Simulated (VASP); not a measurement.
# Where the states of InSb lie

InSb (space group F4̄3m, No. 216), a = 6.522 Å. Calculated in VASP with the PBEsol functional (9 × 9 × 9 k-points). The cell was relaxed with PBEsol. Zero is the Fermi level.

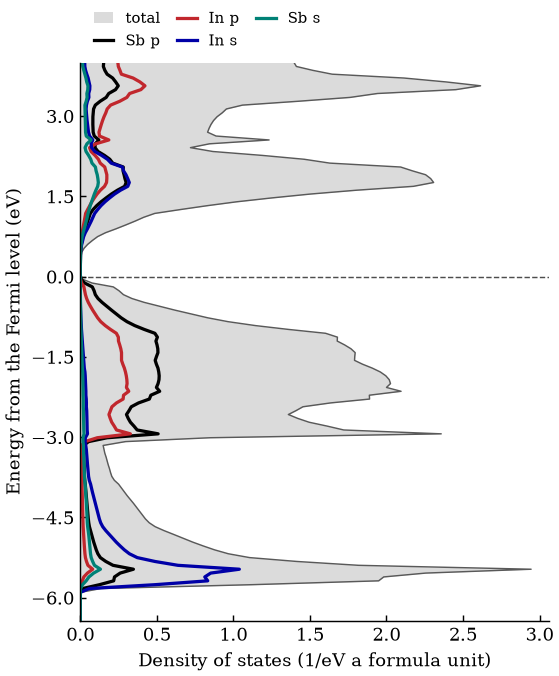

The density of states at the Fermi level is 0.00019 per eV and formula unit. That is little: over the 2 eV below, the mean is 1.2, so the Fermi level sits in a dip. The filled states reach without a break from zero down to about −5.8 eV and hold 6 electrons a formula unit. The run's other 12 electrons a formula unit lie deeper. What lies between the atoms' spheres is in the total alone. Spin–orbit coupling is left out; with Sb and In in the crystal it would split and shift some of these bands.

Run time: 17 s on 2 MPI ranks of Intel Xeon Platinum 8259CL at 2.50GHz (Skylake/Cascade Lake), shared host (VASP, SCF and DOS, PBEsol, InSb, 2 atoms, k-mesh 9×9×9, cutoff 400 eV).
